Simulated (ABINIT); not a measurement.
# Excitons of MgO (Fm-3m): kernels and approximations, part 3 of 3

How far does the k mesh set the exciton binding of MgO (Fm-3m)?

ABINIT 10.8.3; PBE and many-body steps on it, plane waves. Known limits of the many-body steps: not at the basis limit; bindings not settled in the k mesh.

So far. Step 12 (Empty states on the mesh, 12×12×12 mesh, 22 bands): On this mesh the gap is 4.934 eV.

## (13) Denser, shifted k mesh (12×12×12)

This step: Bethe-Salpeter equation on PBE with a scissors shift, plane waves, norm-conserving pseudopotentials.

File run.abi:

```
acell 3*1.0 Angstrom
rprim 
  -0.000000000000 2.097001392700 2.097001392700
  2.097001392700 0.000000000000 2.097001392700
  2.097001392700 2.097001392700 0.000000000000
ntypat 2
znucl 12 8
natom 2
typat 1 2
xred 
  0.000000000000 0.000000000000 0.000000000000
  0.500000000000 0.500000000000 0.500000000000
pp_dirpath "pseudos"
pseudos "Mg.upf, O.upf"
ecut 38
ngkpt 12 12 12
nshiftk 1
shiftk 0.11 0.21 0.31
kptopt 3
chksymbreak 0
istwfk *1
occopt 1
irdwfk 1
optdriver 99
bs_calctype 1
mbpt_sciss 2.328 eV
bs_loband 6
nband 10
bs_exchange_term 1
bs_coulomb_term 21
bs_coupling 0
bs_algorithm 2
bs_freq_mesh 0 13 0.1 eV
zcut 0.15 eV
ecuteps 3
ecutwfn 19
inclvkb 2
mdf_epsinf 3.18
irdden 1
bs_haydock_niter 300
bs_haydock_tol -0.02 0
indata_prefix "in"
outdata_prefix "out"
tmpdata_prefix "tmp"
```

Command:

```bash
$ OMP_NUM_THREADS=1 mpirun -n 8 abinit run.abi > log
```

Numbers of over 12 decimals in the logs are rounded to 6 here.

The program printed:

```text
.Version 10.8.3 of ABINIT. v10.8.2 released Aug 2026.

 Symmetries : space group Fm -3 m (#225); Bravais cF (face-center cubic)
[... echo of the input left out ...]
== DATASET  1 ==================================================================
-   mpi_nproc: 8, omp_nthreads: 1 (-1 if OMP is not activated)

--- !DatasetInfo
iteration_state: {dtset: 1, }
dimensions: {natom: 2, nkpt: 1728, mband: 10, nsppol: 1, nspinor: 1, nspden: 1, mpw: 531, }
cutoff_energies: {ecut:  19.0, pawecutdg:  -1.0, }
[...]
0.1000   2.5676   0.0006   2.2640   0.0003   2.6014   0.0006
   0.2000   2.5682   0.0011   2.2643   0.0005   2.6020   0.0011
[...]
0.8000   2.5794   0.0045   2.2696   0.0022   2.6135   0.0047
   0.9000   2.5826   0.0051   2.2712   0.0024   2.6169   0.0053

== END DATASET(S) ==============================================================
================================================================================

 -outvars: echo values of variables after computation  --------
           etotal      0.0000000000E+00
            nband          10
             nkpt        1728
          spgroup         225
 [... the other variables as echoed above ...]

 Calculation completed.
```

Wall time 5.4 min (8 MPI ranks of INTEL XEON PLATINUM 8581C at 2.10GHz (Emerald Rapids), shared host); peak memory 5.5 GiB; 43 min of CPU time.

This step gave:

| Quantity | Value |
| --- | --- |
| direct gap of the transition levels | 7.262 eV |
| transitions in the window | 10368 |
| Coulomb term of one mesh cell | 0.4058 eV |

The ε₂ has structure finer than the step of the table below, so its rows give means over 1 eV, whole bins alone (the curve runs from 0 to 13 eV). Peaks (eV: height): BSE 6.8: 4.13, 9.8: 4.13, 12.1: 6.57; no electron-hole interaction 11.4: 3.53; Kohn-Sham, no shift 9.0: 3.52, 11.4: 4.93.

Mean over the three Cartesian directions of q; broadening 0.15 eV; transition window only. Limits: finite bands, cutoff and mesh; exciton not shown settled in the k mesh. Table of ε₂ by photon energy; means over each step:

```
photon energy (eV)      BSE  no electron-hole interaction  Kohn-Sham, no shift
                 1  0.00596                       0.00274              0.00578
                 2   0.0131                       0.00579               0.0129
                 3   0.0233                       0.00954               0.0240
                 4   0.0413                        0.0147               0.0511
                 5   0.0851                        0.0231                0.354
                 6    0.375                        0.0409                0.916
                 7     2.99                         0.174                 1.23
                 8     2.78                         0.753                 1.85
                 9     3.26                          1.11                 3.18
                10     3.27                          1.59                 2.97
                11     1.98                          2.90                 4.44
                12     3.99                          3.05                 3.60
```

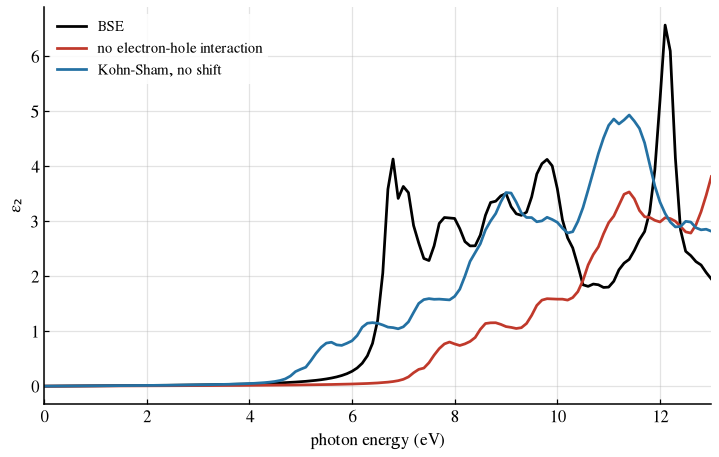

ε₂, plotted against photon energy.

## (14) Negative scissors

Changes to run.abi since step 13:

```diff
@@ -15,6 +15,6 @@
 ecut 38
-ngkpt 12 12 12
+ngkpt 6 6 6
 nshiftk 1
-shiftk 0.11 0.21 0.31
-kptopt 3
+shiftk 0 0 0
+kptopt 1
 chksymbreak 0
@@ -25,3 +25,3 @@
 bs_calctype 1
-mbpt_sciss 2.328 eV
+mbpt_sciss -3.0 eV
 bs_loband 6
@@ -29,14 +29,11 @@
 bs_exchange_term 1
-bs_coulomb_term 21
+bs_coulomb_term 11
 bs_coupling 0
-bs_algorithm 2
-bs_freq_mesh 0 13 0.1 eV
+bs_algorithm 1
+bs_freq_mesh 0 5 0.05 eV
 zcut 0.15 eV
-ecuteps 3
+ecuteps 4
 ecutwfn 19
 inclvkb 2
-mdf_epsinf 3.18
-irdden 1
-bs_haydock_niter 300
-bs_haydock_tol -0.02 0
+irdscr 1
 indata_prefix "in"
```

The program printed:

```text
.Version 10.8.3 of ABINIT. v10.8.2 released Aug 2026.

 Symmetries : space group Fm -3 m (#225); Bravais cF (face-center cubic)
[... echo of the input left out ...]
== DATASET  1 ==================================================================
-   mpi_nproc: 8, omp_nthreads: 1 (-1 if OMP is not activated)

--- !DatasetInfo
iteration_state: {dtset: 1, }
dimensions: {natom: 2, nkpt: 16, mband: 10, nsppol: 1, nspinor: 1, nspden: 1, mpw: 531, }
cutoff_energies: {ecut:  19.0, pawecutdg:  -1.0, }
electrons: {nelect:   1.60000000E+01, charge:   0.00000000E+00, occopt:   1.00000000E+00, tsmear:   1.00000000E-02, }

 Exciton: Calculation of dielectric properties by solving the Bethe-Salpeter equation
 in frequency domain and reciprocal space on a transitions basis set.
 Based on a program developed by L. Reining, V. Olevano, F. Sottile,
 S. Albrecht, and G. Onida. Incorporated in ABINIT by M. Giantomassi.

.Using double precision arithmetic ; gwpc =  8

[... cell and pseudopotentials left out ...]
--------------------------------------------------------------------------------

 ==== K-mesh for the wavefunctions ====
 Number of points in the irreducible wedge :    16
[... list of points left out ...]
 Together with 48 symmetry operations and time-reversal symmetry
 yields   216 points in the full Brillouin Zone.

 ==== Q-mesh for the screening function ====
 Number of points in the irreducible wedge :    16
[... list of points left out ...]
 Together with 48 symmetry operations and time-reversal symmetry
 yields   216 points in the full Brillouin Zone.

 vcoul_init : cutoff-mode = AUXILIARY_FUNCTION
 q-points for optical limit:   1
     1)      0.000010    0.000020    0.000030
 setmesh: FFT mesh size selected  =    15x   15x   15
[...]
q = (  0.630693  0.630693  0.000000) [r.l.u.]
 Number of electrons calculated from density =   15.9481; Expected =   16.0000
 average of density, n =  0.128141
 r_s =    1.2305
 omega_plasma =   34.5302 [eV]

. Writing resonant excitonic Hamiltonian on file out_BSR; file size=   0.01 [Gb].
 Direct diagonalization of the resonant excitonic Hamiltonian, Matrix size= 1296
. Using LAPACK sequential version.
 Excitonic eigenvalues in eV up to n=   32
   0.99028   0.99106   0.99114   2.32090   2.32694   2.32748   2.56264   2.56338
   2.56341   2.57577   2.57583   2.66313   2.66315   2.66347   2.67750   2.67759
   2.67763   2.68099   2.68102   3.25504   3.25710   3.25729   3.29701   3.29706
   3.29781   3.32647   3.32694   3.32696   3.35187   3.35190   3.35190   3.89532

 First excitonic eigenvalue=    0.99 [eV]
 Last  excitonic eigenvalue=   14.75 [eV]

 GW  direct gap       1.89  0.00 [eV]
 EXC direct gap       0.99  0.00 [eV]
 EXC binding energy   0.90  0.00 [eV]

 Excitonic eigenvalues up to the GW energy gap [eV]
  1 (  0.99  0.00)
  2 (  0.99  0.00)
  3 (  0.99  0.00)

 Macroscopic dielectric function:
 omega [eV] <KS_RPA_nlf>  <GW_RPA_nlf>  <BSE>
   0.0000   2.5816   0.0000   3.3712   0.0000   5.0333   0.0000
   0.0500   2.5817   0.0003   3.3715   0.0016   5.0358   0.0166
   0.1000   2.5818   0.0006   3.3723   0.0032   5.0436   0.0337
[...]
0.4000   2.5847   0.0023   3.3885   0.0134   5.2160   0.1725
   0.4500   2.5855   0.0026   3.3932   0.0153   5.2715   0.2101

 Writing KS-RPA macroscopic dielectric function without local fields to file: out_RPA_NLF_MDF
 Writing GW-RPA macroscopic dielectric function without local fields to file: out_GW_NLF_MDF
 Writing EXC Macroscopic dielectric function to file: out_EXC_MDF

== END DATASET(S) ==============================================================
================================================================================

 -outvars: echo values of variables after computation  --------
           etotal      0.0000000000E+00
            nband          10
             nkpt          16
          spgroup         225
 [... the other variables as echoed above ...]

 Calculation completed.
```

Run time: 13 s. Hardware: 8 MPI ranks; peak memory 0.59 GiB.

The run ended normally, though the input holds a fault or crude settings.

The fault put into this input: negative scissors.

## (15) The runs together

Times are wall times on 8 MPI ranks of INTEL XEON PLATINUM 8581C at 2.10GHz (Emerald Rapids), shared host, good to a factor of about two.

```
                              run      mesh  transitions  broadening (eV)  direct gap (eV)  lowest state (eV)  binding (eV)  mesh cell's term (eV)  tallest peak (eV)  height     time
                         excitons     6×6×6         1296             0.15            7.223              6.318         0.905                  0.855               7.70    7.80     12 s
       triplet (no exchange term)     6×6×6         1296             0.15            7.223              6.288         0.935                  0.855                  -       -     13 s
              beyond Tamm-Dancoff     6×6×6         1296             0.15            7.223              6.320         0.903                  0.855               7.70    7.75     86 s
                  model screening     6×6×6         1296             0.15            7.223                  -             -                  0.812               7.70    8.35    5.7 s
   denser, shifted k mesh (8×8×8)     8×8×8         3072             0.15            7.309                  -             -                  0.609              12.10    6.22     33 s
denser, shifted k mesh (12×12×12)  12×12×12        10368             0.15            7.262                  -             -                  0.406              12.10    6.57  5.4 min
```

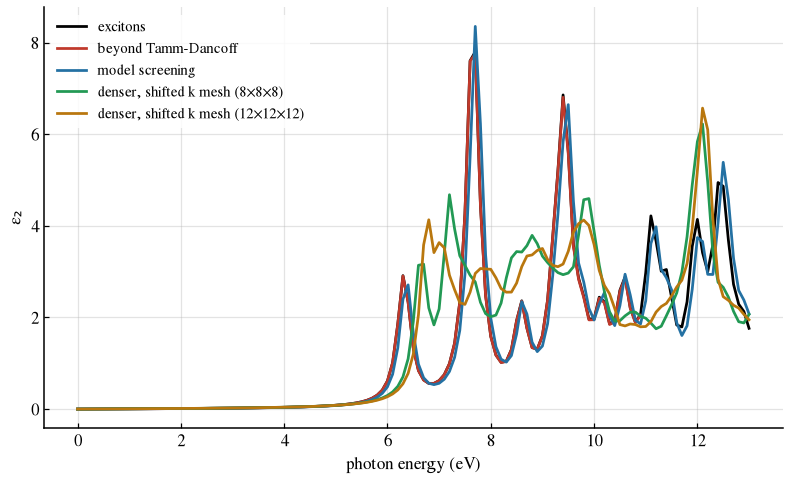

The spectra of the runs.

## (16) Outcome

```
excitons                          : lowest state 6.318 eV (not settled in the k mesh)
triplet (no exchange term)        : lowest state 6.288 eV (not settled in the k mesh)
beyond Tamm-Dancoff               : lowest state 6.320 eV (not settled in the k mesh)
model screening                   : tallest peak 7.7 eV
denser, shifted k mesh (8×8×8)    : tallest peak 12.1 eV
denser, shifted k mesh (12×12×12) : tallest peak 12.1 eV
```

On the 6×6×6 mesh the lowest exciton lies at 6.318 eV, 0.905 eV below the direct gap; one cell of the mesh carries a screened Coulomb term of 0.86 eV, so this binding is not shown settled. Triplet (no exchange term), against «excitons (6×6×6)»: the lowest state moves by −0.031 eV (keys changed: bs_exchange_term and bs_freq_mesh). Triplets are dark. Beyond Tamm-Dancoff, against «excitons (6×6×6)»: the lowest state stays within 0.01 eV (keys changed: bs_coupling and bs_freq_mesh). Model screening, against «excitons (6×6×6)»: the tallest peak stays (keys changed: bs_coulomb_term, bs_algorithm, irdscr, mdf_epsinf, irdden, bs_haydock_niter and bs_haydock_tol). Denser, shifted k mesh (8×8×8), against «model screening (6×6×6)»: the tallest peak goes from 7.70 eV to 12.10 eV (keys changed: ngkpt, shiftk, kptopt and ecuteps). Denser, shifted k mesh (12×12×12), against «denser, shifted k mesh (8×8×8)»: the tallest peak stays (keys changed: ngkpt). For «beyond Tamm-Dancoff» the program prints the energy to 0.01 eV alone, so further digits and smaller shifts mean nothing. A rigid shift treats all transitions alike. In the G0W0 table the openings from the upper filled bands to the empty bands at the same k run from +2.33 to +2.52 eV (median +2.52), where the shift is +2.33 eV, so peaks stand off by such differences. Lines within a few meV of each other can be one level split by numerical noise, or distinct levels. Screening is static and electronic alone, and only transitions inside the band window count.

[Paths, hosts, dates, memory and timing lines, banners, echoed tables and standing remarks are left out of the program output.]

[Logs are printed without paths, hosts, clocks, repeated set-up lines and the standing remarks that a program may print on its own settings, such as how far it seeks lower states.]

[Runs of the session that timed out or met a known fault of the program may be left out.]

[Hosts, paths, dates, database ids (printed as entryN), source tags and the programs' standing remarks are cut or masked in the printed files.]

[G0W0 gaps are taken among the corrected bands and points alone; a level outside them can change the order at an edge.]

[Where the unnamed code stands beside ABINIT at settings called matched, ABINIT's density can come from a denser mesh and the files from another edition; pairs whose starting gaps differed by over 0.03 eV were left out, so agreement reads better than it is.]
